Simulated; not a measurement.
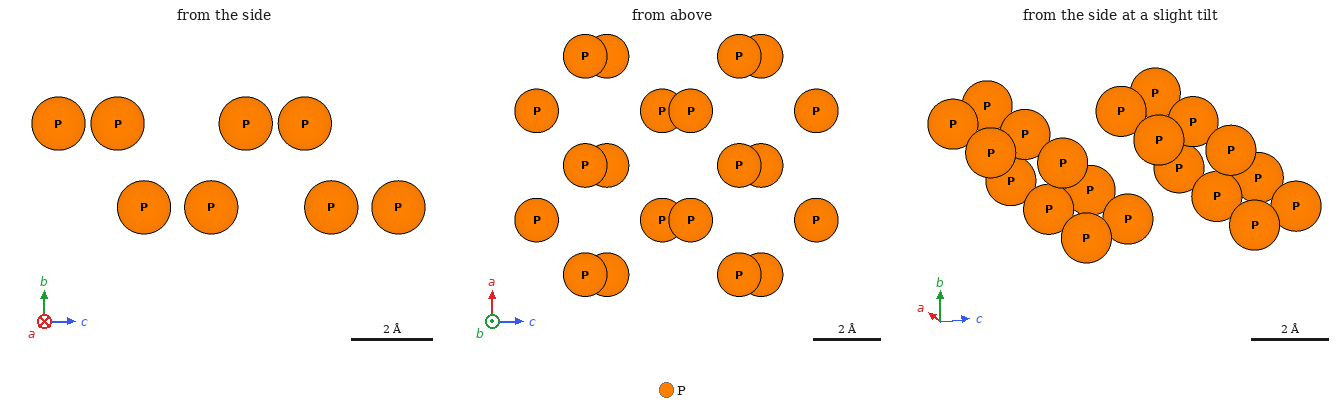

A spheres-only picture of a periodic sheet, seen from the side, from above and from the side at a slight tilt. The surface normal points up in side views; the vacuum is left out. 2×2 cells are drawn in the plane, with atoms at the edges repeated.

The cell holds 4 P.

Q: What height do the atoms span?

A: About 2.1 Å from the lowest to the highest atom.

Q: Name the atomic layers in order from the top face down.

A: Two planes: P / P.

The starting point was a structure listed in the Materials Project. The cell was then strained or its atoms displaced on purpose. A calculation with the program used it as input.

At this level of theory the run's own cell isn't at rest (forces up to 2.3 eV/Å), so its distances can differ from those at equilibrium, the more so the softer the solid.

The r2SCAN single point behind this (4 atoms in its input) took 48 s (wall time) on one thread of Arm Neoverse V2, with a peak memory of 1.4 GiB. The host was shared with other jobs. The program was a development build.
